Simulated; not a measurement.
# Cs2Sb: one candidate of a structure search

Where does this trial cell of Cs2Sb go when cell and atoms are let free?

Program: an electronic-structure code. Level of theory: DFT PBE, scalar-relativistic, plane waves, PAW. These are calculated values, not measurements.

## 1. The structure to begin with

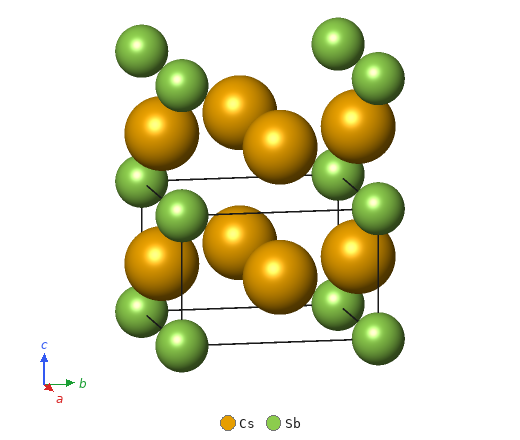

The starting structure, seen slightly off an axis (caesium amber, antimony green). 1×1×2 cells are drawn. Atoms on the faces are drawn again on the opposite ones.

As a file:

```
Cs Sb
1.0
     5.79352    0.00000    0.00000
     0.00000    5.79352    0.00000
     0.00000    0.00000    3.82027
Cs Sb
2 1
Direct
  0.50000 0.00000 0.50000
  0.00000 0.50000 0.50000
  0.00000 0.00000 0.00000
```

A structure generator made this guess: species swapped into a database cell of Hg2Rh (P4/mmm, No. 123), with Cs on the Hg sites and Sb on the Rh sites. Its size is a rough estimate.

## 2. A first look at the guess

Contents of input.yaml:

```yaml
crystal:
  lattice:
    - [5.79352128, 0.0, 0.0]
    - [0.0, 5.79352128, 0.0]
    - [0.0, 0.0, 3.82027493]
  atoms:
    - { symbol: Cs, position: [0.5, 0.0, 0.5] }
    - { symbol: Cs, position: [0.0, 0.5, 0.5] }
    - { symbol: Sb, position: [0.0, 0.0, 0.0] }
basis:
  ecutwfc: 420
kpoints:
  mp_grid: { grid: [4, 4, 4] }
hamiltonian:
  xc: pbe
scf:
  occupations: { method: gaussian, width: 0.1 }
  lower_state_search: "off"
output:
  forces: true
  stress: true
  eigenvalues: true
```

Run with:

```bash
$ dft run input.yaml --threads 1 --pin off --max-ram 2048MiB --backend cpu --events-out ev --progress --plain --runs-dir out
```

Log, cut to the lines that bear on the results:

```text
Warning: RAYON_NUM_THREADS=1 ignored (pool sized by the plan → 1); use --threads N
[...]
Pseudopotentials: kind: paw
Pseudopotential: Cs, paw, valence charge 9, recommended cutoff 420 eV (normal), Cs.paw
Pseudopotential: Sb, paw, valence charge 15, recommended cutoff 420 eV (normal), Sb.paw
Functional definition: PBE
[...]
Crystal: 3 atoms, lattice volume = 128.227 Å³
Basis set: ecut = 420 eV, 2521 PW (Γ), exchange–correlation on 80×80×54 points (8 copies of the dense FFT grid, shifted against one another)
Bands: 21, of which v1, the nominal top of the filled ones, is band 17 counted from 1 (16 counted from 0)
Symmetry: 16 space group operations
Space group: P4/mmm (ITA 123), of the structure as read, at distance tolerance 5.0e-5 Å
[...]
SCF iter   6: F=-17825.825942 eV  HF=-17825.825942 eV  |F-HF|=5.35e-8  |Δ(HF+E_count)|=   3.66e-7  Δρ=5.57e-6  dr2=8.36e-8  ethr=3.03e-10  ⟨swp⟩=8.0  Hψ=2058  notcnv=0
[...]
SCF converged after 6 iterations
Free energy (F): -17825.825942 eV
[...]
E sigma→0 (E₀):  -17825.817354 eV
Entropy (-TS):   -0.017178 eV (-5.726 meV/atom)
Fermi energy:    7.386072 eV
[...]
--- Forces (eV/Å), atoms counted from 1 ---
  atom   1  Cs     0.00000000     0.00000000     0.00000000
  atom   2  Cs     0.00000000     0.00000000     0.00000000
  atom   3  Sb     0.00000000     0.00000000     0.00000000
[...]
--- Stress (GPa, compression-positive) ---
        7.312561       0.000000       0.000000
        0.000000       7.312561       0.000000
        0.000000       0.000000       6.698392
  P = ⅓ Tr σ = 7.1078 GPa (71.078 kbar)
--- Band table (eV; the first three rows and the last of 18) ---
[... band rows left out ...]
[...]
```

Wall time 3.1 s (1 thread of Arm Neoverse V1, shared host); peak memory 0.37 GiB.

The probe gives pressure 7.1 GPa, largest force 0.00 eV/Å, gap on this mesh none (metal). A cheap, loose relaxation comes first.

[end of part 1 of 3]
